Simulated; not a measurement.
# The ZnSe/CdSe superlattice along [001]: levels across the interface, part 2 of 3

Aim: core levels and layer-resolved states across the ZnSe/CdSe superlattice along [001]. Spin–orbit coupling is left out of the bands throughout.

DFT, LDA, plane-wave PAW, default files, scalar-relativistic.

So far: The starting structure; Relaxation.

## 3. Bands by layer

The main run: states along the in-plane path, weighed by the side they lie on, with the projected DOS and the planar potential.

Input file input.yaml:

```yaml
crystal:
  lattice:
    - [4.2584139752, 0.0, 0.0]
    - [0.0, 4.2584139752, 0.0]
    - [0.0, 0.0, 21.9064638764]
  atoms:
    - { symbol: Zn, position: [0.0, 0.0, -0.004248791] }
    - { symbol: Se, position: [0.5, 0.0, 0.0525463268] }
    - { symbol: Zn, position: [0.5, 0.5, 0.109235806] }
    - { symbol: Se, position: [0.0, 0.5, 0.1660147587] }
    - { symbol: Zn, position: [0.0, 0.0, 0.2227477022] }
    - { symbol: Se, position: [0.5, 0.0, 0.2794730894] }
    - { symbol: Zn, position: [0.5, 0.5, 0.3362123454] }
    - { symbol: Se, position: [0.0, 0.5, 0.3925209737] }
    - { symbol: Cd, position: [0.0, 0.0, 0.4610729797] }
    - { symbol: Se, position: [0.5, 0.0, 0.5293957711] }
    - { symbol: Cd, position: [0.5, 0.5, 0.5976809956] }
    - { symbol: Se, position: [0.0, 0.5, 0.6660188017] }
    - { symbol: Cd, position: [0.0, 0.0, 0.7342963943] }
    - { symbol: Se, position: [0.5, 0.0, 0.8026245281] }
    - { symbol: Cd, position: [0.5, 0.5, 0.8708905003] }
    - { symbol: Se, position: [0.0, 0.5, 0.9395008581] }
kpoints:
  mp_grid: { grid: [6, 6, 2] }
scf:
  occupations: { method: fermi_dirac, width: 0.02 }
  n_extra_bands: 20
hamiltonian:
  xc: lda
  pseudopotentials: { kind: paw }
output:
  forces: true
  stress: true
  write_potential: true
  volumetric_format: []
  dos:
    projected: true
    de: 0.05
    e_range: [-30, 12]
    nscf_kmesh: { grid: [10, 10, 2] }
    method: { smearing: { sigma: 0.1, scheme: gaussian } }
  eigenstates:
    kpoints:
      - [0.5, 0.5, 0.0]
      - [0.46428571, 0.46428571, 0.0]
      - [0.42857143, 0.42857143, 0.0]
      - [0.39285714, 0.39285714, 0.0]
      - [0.35714286, 0.35714286, 0.0]
      - [0.32142857, 0.32142857, 0.0]
      # [... 26 more points ...]
      - [0.5, 0.4, 0.0]
      - [0.5, 0.45, 0.0]
    e_range: [-8.0, 6.0]
    unfold:
      supercell_matrix: [[1, 0, 0], [0, 1, 0], [0, 0, 1]]
      layers: { axis: 3, edges: [0.11137, 0.2885, 0.60062, 0.7885] }
```

Run with:

```console
$ dft run input.yaml --threads 3 --pin off --max-ram 8192MiB --backend cpu --events-out ev --progress --plain --runs-dir out
```

Numbers of over 12 decimals in the logs are rounded to 6 here.

What it wrote:

```text
[...]
Crystal: 16 atoms, lattice volume = 397.254 Å³
Basis set: ecut = 420 eV, 7705 PW (Γ)
Bands: 148, of which v1, the nominal top of the filled ones, is band 128 counted from 1 (127 counted from 0)
Symmetry: 4 space group operations
[...]
k-points: 32 of 72
[...]
SCF iter   1: F=—  HF=-88531.875126 eV  |F-HF|=—  |Δ(HF+E_count)|=         —  Δρ=6.40e-3  dr2=1.28e-1  ethr=1.77e-3  ⟨swp⟩=6.0  Hψ=16205  notcnv=0  defer=17
[...]
SCF iter   9: F=-88531.838602 eV  HF=-88531.838602 eV  |F-HF|=3.30e-8  |Δ(HF+E_count)|=   4.48e-8  Δρ=3.11e-6  dr2=2.63e-8  ethr=3.91e-11  ⟨swp⟩=12.2  Hψ=34384  notcnv=0
SCF 1 converged in 9 iterations: F = -88531.838602 eV  dr2 = 2.63e-8
[...]
NSCF: frozen V_eff on 72 k-points
[...]
SCF converged after 9 iterations
Free energy (F): -88531.838602 eV
[...]
Internal energy: -88531.838602 eV  (E = F + TS)
E sigma→0 (E₀):  -88531.838602 eV
Entropy (-TS):   -0.000000 eV (-0.000 meV/atom)
Fermi energy:    7.566758 eV
[...]
--- Forces (eV/Å), atoms counted from 1 ---
  atom   1  Zn     0.00000000     0.00000000     0.00356314
  atom   2  Se     0.00000000     0.00000000    -0.00134131
  atom   3  Zn     0.00000000     0.00000000     0.00215626
  atom   4  Se     0.00000000     0.00000000    -0.00234192
  atom   5  Zn     0.00000000     0.00000000     0.00144518
  atom   6  Se     0.00000000     0.00000000    -0.00287362
  atom   7  Zn     0.00000000     0.00000000     0.00251873
  atom   8  Se     0.00000000     0.00000000    -0.00147326
  atom   9  Cd     0.00000000     0.00000000     0.00412405
  atom  10  Se     0.00000000     0.00000000    -0.00291057
  atom  11  Cd     0.00000000     0.00000000     0.00352881
  atom  12  Se     0.00000000     0.00000000    -0.00382847
  atom  13  Cd     0.00000000     0.00000000     0.00227432
  atom  14  Se     0.00000000     0.00000000    -0.00253915
  atom  15  Cd     0.00000000     0.00000000     0.00276228
  atom  16  Se     0.00000000     0.00000000    -0.00503328
  max |Σ_I F_I| component: 3.12e-5 eV/Å
--- Stress (GPa, compression-positive) ---
       -2.502443       0.000000       0.000000
        0.000000      -2.482937       0.000000
        0.000000       0.000000      -0.006417
  P = ⅓ Tr σ = -1.6639 GPa (-16.639 kbar)
--- Band table (eV; the first three rows and the last of 32) ---
  k-point 0: bands = [... 124 lower, 6.7133, 7.1291, 7.1302, 7.3073, 7.8262, 9.3550, 9.3623, 9.4412, ... 16 higher]
  k-point 1: bands = [... 124 lower, 6.9036, 6.9048, 7.0792, 7.0802, 8.4655, 8.5678, 9.3988, 9.6007, ... 16 higher]
  k-point 2: bands = [... 124 lower, 6.8582, 6.9441, 7.0314, 7.0565, 9.0027, 9.4579, 9.5686, 9.7936, ... 16 higher]
  k-point 31: bands = [... 124 lower, 5.1583, 5.1622, 5.3992, 5.3993, 10.3801, 10.3908, 10.5047, 10.5293, ... 16 higher]
```

Run time: 5.7 min. Hardware: 3 threads of Intel Xeon at 2.80GHz (Skylake/Cascade Lake), shared host; peak memory 2.8 GiB; 13 min of CPU time.

The column dr2 measures how far the density is from self-consistency, as an energy; F and HF (Harris–Foulkes) agree once it is small.

This step gave:

| Item | Value |
| --- | --- |
| free energy | -88531.8386 eV |
| pressure | -1.664 GPa |
| gap on the k-mesh | 0.5190 eV |
| zero of energy | valence-band maximum |
| share of occupied states in no projected shell | 0.011 of the occupied states in the window |

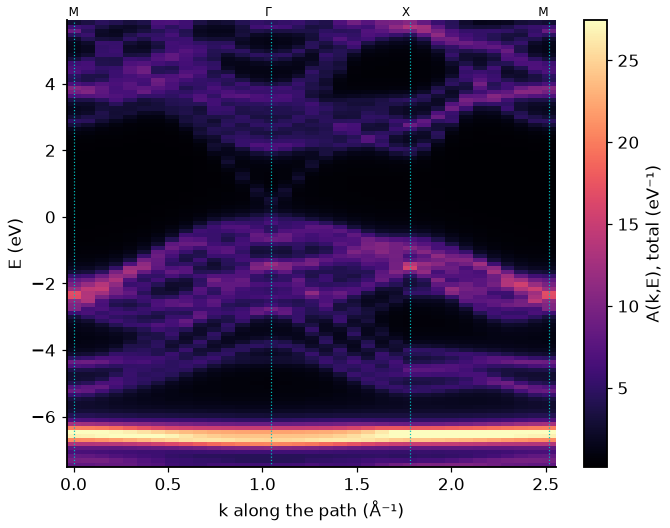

A(k,E), total over k along the path and E. Zero: valence-band maximum.

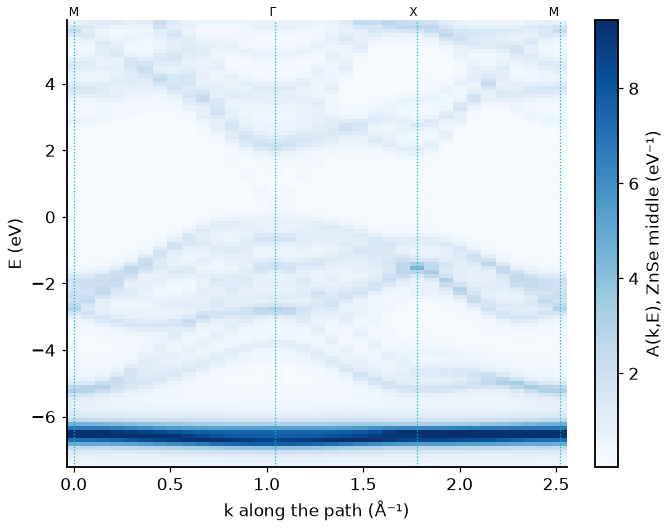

A(k,E), ZnSe middle over k along the path and E. Zero: valence-band maximum.

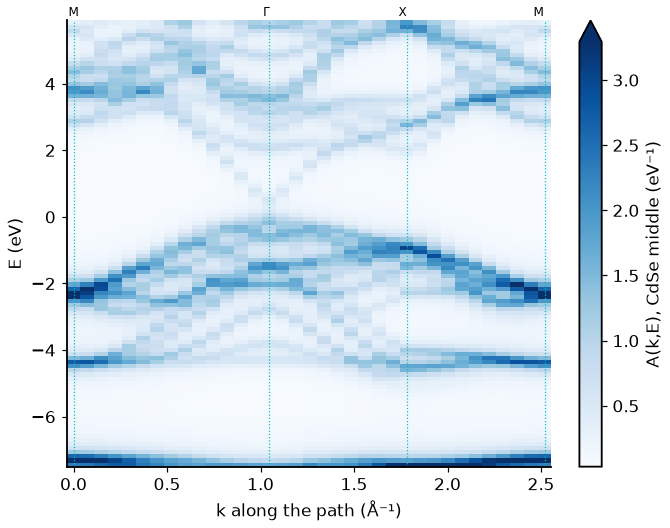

A(k,E), CdSe middle over k along the path and E. Zero: valence-band maximum.

Peaks of A(k,E) at the labelled points: for each region the eleven nearest the zero at most, each over 6 % of that point's highest, less those above the energy where the solved bands run out; weight and spread sum the levels within three half widths or 0.3 eV, so near peaks share levels. Peaks of the spectral function, the first 40 of 90 rows:

```
point    weight on  E (eV)  A (1/eV)  weight near the peak  rms spread of levels (eV)
    M        total   -7.28     9.567                     9                      0.192
    M        total    -6.5     28.41                    20                       0.15
    M        total    -5.2     8.661                     4                       0.05
    M        total    -4.4     9.047                     4                      0.022
    M        total    -2.7     10.84                    12                      0.191
    M        total   -2.34     18.03                    14                      0.225
    M        total    2.88     4.725                     2                      0.002
    M        total    3.84     10.59                     6                      0.094
    M        total    4.38     6.835                     4                      0.104
    M        total     5.6     8.581                     4                       0.02
    M  ZnSe middle   -6.52     10.01                 7.228                       0.16
    M  ZnSe middle    -5.2     3.176                 1.546                       0.05
    M  ZnSe middle   -2.74     3.018                  2.11                      0.194
    M  ZnSe middle   -2.34     2.156                  2.46                      0.256
    M  ZnSe middle    -1.9     1.949                 1.348                      0.174
    M  ZnSe middle    2.88     0.641                 0.267                      0.002
    M  ZnSe middle    3.88      1.73                 0.899                      0.085
    M  ZnSe middle    4.56     1.418                 0.704                      0.087
    M  ZnSe middle     5.6     2.388                 1.123                      0.019
    M  CdSe middle   -7.28     3.387                 3.023                       0.21
    M  CdSe middle    -4.4     2.824                  1.34                      0.022
    M  CdSe middle   -2.32      4.45                 2.667                      0.151
    M  CdSe middle    2.88     1.083                 0.465                      0.002
    M  CdSe middle    3.84     2.089                 1.269                        0.1
    M  CdSe middle    4.36     1.461                 0.724                      0.093
    M  CdSe middle     5.6     0.901                 0.411                      0.023
    Γ        total    -2.8     9.491                     6                      0.196
    Γ        total   -2.38     6.462                     8                       0.32
    Γ        total   -2.04     6.329                     4                      0.175
    Γ        total   -1.44     12.17                     6                      0.058
    Γ        total   -0.64     8.943                     4                      0.046
    Γ        total   -0.16     6.405                     5                      0.242
    Γ        total    0.52     2.894                     1                          0
    Γ        total    2.08     7.082                     4                       0.11
    Γ        total    2.74      4.91                     4                      0.291
    Γ        total    3.14      4.11                     4                      0.286
    Γ        total    3.56     6.686                     6                       0.25
    Γ  ZnSe middle    -3.8     1.084                  0.44                      0.012
    Γ  ZnSe middle    -2.8      3.07                  1.69                      0.165
    Γ  ZnSe middle    -2.4      1.21                 1.922                      0.274
```

The DOS has structure finer than the step of the table below, so its rows give means over 1 eV, whole bins alone (the curve runs from -15.1 to 5.59 eV). Peaks (eV: height): total -12.5: 41.1, -7.7: 75.7, -6.5: 86.4, -1.5: 16.3; Se 4p -6.7: 4.85, -4.4: 9.43, -1.5: 14.5, -1.1: 13.1; Zn 3d -6.5: 83.8; Cd 4d -7.7: 74.1; Se 4s -12.5: 36.6.

* holds the states left over by the projection beside any projected weight of its own, shared among the starred shells. The DOS by E, zero at the valence-band maximum; means over each step; 7 of 9 lines; values in states/eV/cell:

```
E (eV)    total   Se 4p    Zn 3d    Cd 4d    Se 4s    Cd 5s    Zn 4s
   -14  0.00699  2.0e-5        0        0  0.00495   1.0e-4  0.00188
   -13     10.6  0.0410    0.131    0.300     8.97    0.507    0.643
   -12     5.37  0.0103    0.103    0.222     4.85    0.101   0.0632
   -11        0       0        0        0        0        0        0
   -10        0       0        0        0        0        0        0
    -9        0       0        0        0        0        0        0
    -8     36.5    1.16    0.110     34.9    0.143    0.101   0.0291
    -7     28.9    1.30     23.9     3.27    0.240   0.0553    0.154
    -6     14.6   0.181     14.1   0.0725    0.137   0.0172   0.0683
    -5     5.54    3.36    0.350   0.0435    0.138    0.285     1.31
    -4     7.71    4.61    0.291    0.202    0.332     1.62    0.543
    -3     7.44    6.04    0.266    0.169    0.198    0.298    0.205
    -2     13.9    12.2    0.338    0.337    0.116    0.188    0.144
    -1     11.9    10.6    0.288    0.363   0.0505   0.0710   0.0569
     0     1.49    1.34   0.0430   0.0507  0.00417  0.00431  0.00473
     1    0.120  0.0336   5.6e-4   7.3e-4   0.0207   0.0431   0.0187
     2     1.78   0.439  0.00399  0.00366    0.164    0.452    0.417
     3     7.71    1.66   0.0133   0.0109    0.339     1.54     1.40
     4     8.83    1.80   0.0117   0.0133    0.157     1.47     1.28
     5     9.11    1.04  0.00829   0.0103   0.0330    0.547    0.598
```

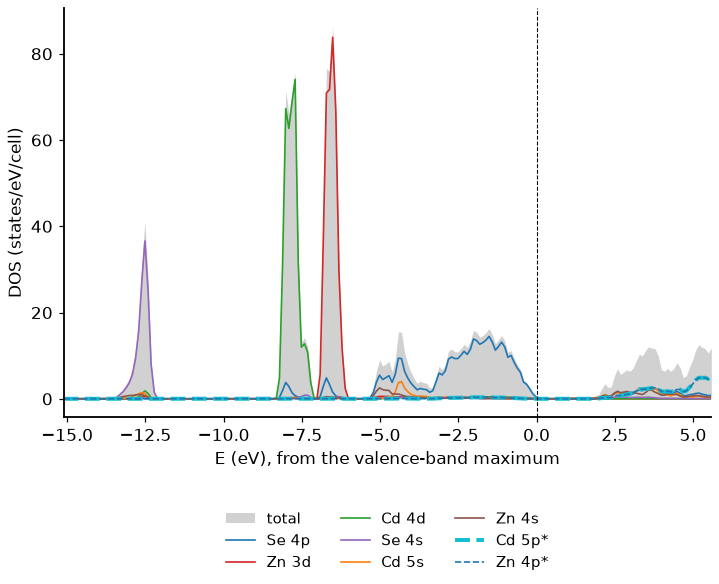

DOS, plotted against E.

This run's widths, added to any smearing of the DOS itself: Gaussian 0.3 eV, Lorentzian 0.1 eV plus 0.08 an eV of depth. Intensity against binding energy, zero at the valence-band maximum; values in % of the maximum within 13 eV:

```csv
binding energy (eV),21.2 eV,40.8 eV,100 eV,1486.7 eV,8047.8 eV
0,10.8,0.856,0.652,2.13,3.87
2,93.0,4.86,3.23,15.6,32.0
4,34.1,3.49,3.89,9.18,24.5
6,16.5,12.8,38.4,22.5,13.3
8,48.1,91.4,20.9,91.2,75.2
10,2.43,3.89,1.84,4.76,8.20
12,-,2.33,2.76,9.67,57.1
14,-,0.835,0.936,3.06,17.2
```

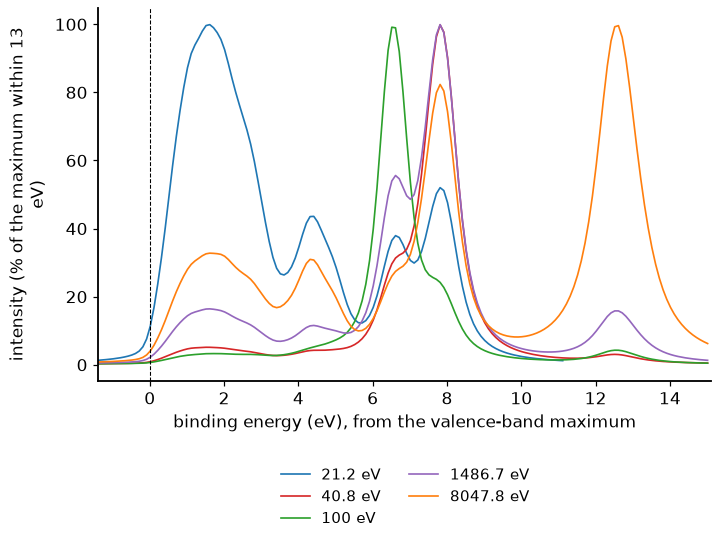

Intensity against binding energy.

Maxima picked by a test of local sharpness, so broad peaks and shoulders can be missing; peaks within 0.45 eV of a curve's cut are left out. Valence peaks, by row:

| photon energy (eV) | binding energy (eV) | height (% of the maximum within 13 eV) | main shell | its share (%) |
| --- | --- | --- | --- | --- |
| 21.2 | 7.84 | 52.14 | Cd 4d | 81.11 |
| 21.2 | 6.64 | 38.02 | Zn 3d | 55.32 |
| 21.2 | 4.39 | 43.8 | Se 4p | 95.76 |
| 21.2 | 1.59 | 100 | Se 4p | 98.52 |
| 40.8 | 7.84 | 100 | Cd 4d | 98.16 |
| 100 | 12.54 | 4.28 | Se 4s | 73.53 |
| 100 | 6.54 | 100 | Zn 3d | 97.97 |
| 1487 | 12.54 | 15.88 | Se 4s | 84.1 |
| 1487 | 7.84 | 100 | Cd 4d | 94.79 |
| 1487 | 6.64 | 55.63 | Zn 3d | 73.72 |
| 1487 | 4.39 | 11.55 | Se 4p | 49.68 |
| 1487 | 1.59 | 16.42 | Se 4p | 82.11 |
| 8048 | 12.59 | 100 | Se 4s | 95.28 |
| 8048 | 7.84 | 82.4 | Cd 4d | 90.41 |
| 8048 | 4.34 | 31.08 | Se 4p | 38.38 |
| 8048 | 1.64 | 32.77 | Se 4p | 85.29 |

The planar mean, electrostatic potential oscillates, so the rows of the table below give means over windows of 1 Å about each position, cut where the curve ends. Its maxima inside the range that stand out by 2 % of the span (Å: eV): 1.2: -0.720, 3.7: -0.718, 6.1: -0.722, 8.8: -0.489, 9.5: -0.966, 11.5: -0.266, 14.6: -0.260, 15.5: -0.942, 17.5: -0.266, 19.7: -0.969, 20.4: -0.482. Its minima: 2.3: -2.23, 4.8: -2.23, 7.3: -2.23, 9.3: -1.02, 10.1: -1.73, 13.1: -1.70, 15.3: -0.985, 16.1: -1.71, 19.1: -1.72, 19.9: -1.01.

From the valence-band maximum. Planar mean, electrostatic potential against z; means over each step:

| z (Å) | planar mean, electrostatic potential (eV) |
| --- | --- |
| 0 | -2.12 |
| 1 | -1.07 |
| 2 | -1.99 |
| 3 | -1.71 |
| 4 | -1.32 |
| 5 | -2.16 |
| 6 | -1.05 |
| 7 | -2.01 |
| 8 | -1.62 |
| 9 | -0.715 |
| 10 | -1.40 |
| 11 | -0.732 |
| 12 | -0.589 |
| 13 | -1.38 |
| 14 | -0.725 |
| 15 | -0.595 |
| 16 | -1.38 |
| 17 | -0.716 |
| 18 | -0.602 |
| 19 | -1.40 |
| 20 | -0.803 |
| 21 | -1.33 |

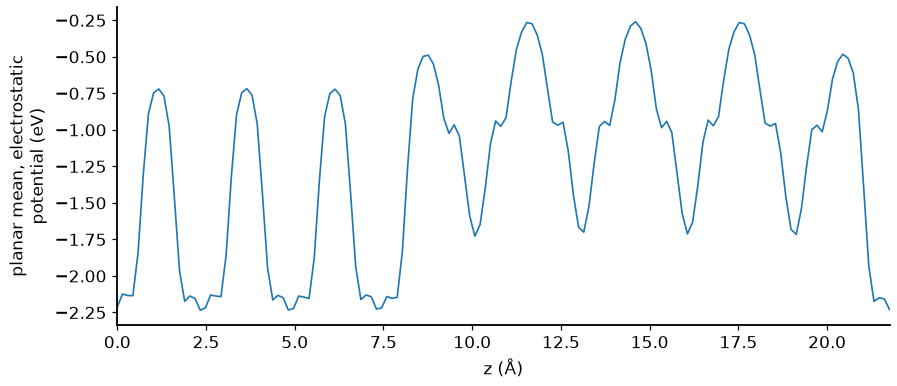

Planar mean, electrostatic potential against z.

The intensity has structure finer than the step of the table below, so its rows give means over 2 eV, whole bins alone (the curve runs from -15.1 to 1.39 eV). Peaks (eV: height): Zn L-alpha -6.5: 99.7; Se K-beta valence -1.8: 100.0; Se K-beta valence, E along x -1.8: 98.8; Se K-beta valence, E along y -1.8: 98.8; Se K-beta valence, E along z -1.7: 103.

Shapes are the site's partial DOS without matrix elements, which overweights lines from ligand s bands. Intensity against emission energy less the core level's binding energy, zero at the valence-band maximum; means over each step; values in % of the unpolarised maximum:

```csv
emission energy less the core level's binding energy (eV),Zn L-alpha,Se K-beta valence,"Se K-beta valence, E along x","Se K-beta valence, E along y","Se K-beta valence, E along z",Se L3-N1
-14,0.913,2.35,2.38,2.38,2.30,43.8
-12,1.74,3.70,3.76,3.76,3.58,73.2
-10,3.77,6.90,7.06,7.07,6.58,16.6
-8,25.8,15.4,15.9,15.9,14.3,7.99
-6,61.4,30.7,31.9,31.9,28.3,5.87
-4,8.42,61.5,62.3,62.4,59.8,6.27
-2,3.57,94.0,93.0,93.0,96.0,3.86
0,1.53,54.0,51.8,51.8,58.4,1.41
```

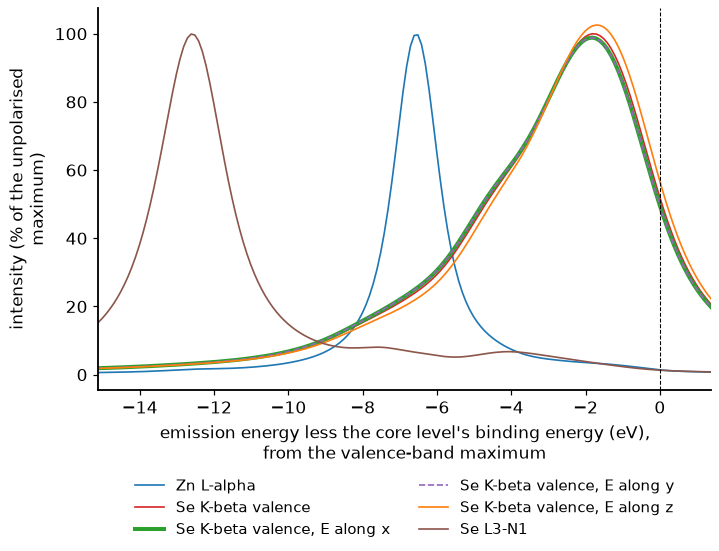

Intensity against emission energy less the core level's binding energy.

Sums over each group's atoms; left-over states aren't shared out by site. Site centres, by row:

```
      group  element  shell  occupied states  centre of occupied part (eV)  centre up to the window's top (eV)
ZnSe middle       Se     4s            1.896                        -11.98                              -11.29
ZnSe middle       Se     4p            5.116                        -2.769                              -2.071
ZnSe middle       Zn     4s           0.8065                        -6.325                             -0.9727
ZnSe middle       Zn     3d             9.98                        -6.456                              -6.446
CdSe middle       Se     4s            1.899                        -11.83                              -11.17
CdSe middle       Se     4p            5.094                        -2.523                              -1.804
CdSe middle       Cd     5s           0.8103                        -5.702                             -0.5516
CdSe middle       Cd     4d            9.978                        -7.708                              -7.696
other atoms       Zn     4s            2.413                        -6.347                             -0.9787
other atoms       Zn     3d            29.94                        -6.458                              -6.448
other atoms       Se     4s            11.39                        -11.91                              -11.23
other atoms       Se     4p            30.63                         -2.65                              -1.937
other atoms       Cd     5s            2.438                        -5.692                             -0.5476
other atoms       Cd     4d            29.93                        -7.711                              -7.699
```

Recipe: projected DOS times atomic cross section and asymmetry factor (linear light, 30° from the polarisation), occupied states only, Fermi edge at 300 K, a Lorentzian width of 0.1 eV growing by 0.08 eV per eV of binding energy, and a resolution of 0.3 eV. Curves are cut 10 eV under the photon energy, above any shell that the free atom's threshold puts out of reach, or at the lower edge of the window: 11.2 eV at 21.2 eV, 15.1 eV at 40.8 eV, 15.1 eV at 100 eV, 15.1 eV at 1486.7 eV and 15.1 eV at 8047.8 eV. A star in tables and legends marks shells that hold the states left over by the projection (1.1 % of the filled ones), a stand-in for orbitals that the files don't project on. Matrix elements of the solid and inelastic losses aren't modelled, nor non-dipole terms, which matter above 3 keV.

Share of each shell in the spectrum's area (%), by photon energy:

```
shell  21.2 eV  40.8 eV  100 eV  1486.7 eV  8047.8 eV
Zn 4s      0.0      0.2     0.3        0.8        3.2
Zn 3d      6.8     13.3    78.5       20.1        3.0
Se 4s      0.0      1.2     4.1       10.3       44.6
Se 4p     77.6      5.2     2.5       15.9       20.1
Cd 5s      0.0      0.1     0.3        0.7        4.0
Cd 4d     15.3     80.0    14.4       52.0       24.8
```

Cross sections used, in Mb an electron:

```
shell  21.2 eV  40.8 eV  100 eV  1486.7 eV  8047.8 eV
Zn 4s    0.018    0.047   0.026     4.0e-4     1.1e-5
Zn 3d     0.39     0.76    0.78     0.0011     1.5e-6
Se 4s        -    0.075   0.065     0.0011     3.3e-5
Se 4p      2.0     0.14   0.027     6.9e-4     7.5e-6
Cd 5s   0.0084    0.029   0.020     3.6e-4     1.4e-5
Cd 4d     0.96      3.6   0.086     0.0026     1.1e-5
```

Regions along c: ZnSe middle from 2.4 to 6.3 Å, CdSe middle from 13.2 to 17.3 Å.

The largest force component on a free atom is 0.005 eV/Å, so the atoms are at rest for these settings too.

(Part 2 of 3 ends here.)

[Logs are printed without paths, hosts, clocks, repeated set-up lines and the standing remarks that a program may print on its own settings, such as how far it seeks lower states.]

[Hosts, paths, dates, database ids (printed as entryN), source tags and the programs' standing remarks are cut or masked in the printed files.]

[Maps of the electrostatic potential energy from the program leave out the sawtooth potential of an applied field or a dipole correction, so their vacuum need not be flat; work functions include it.]
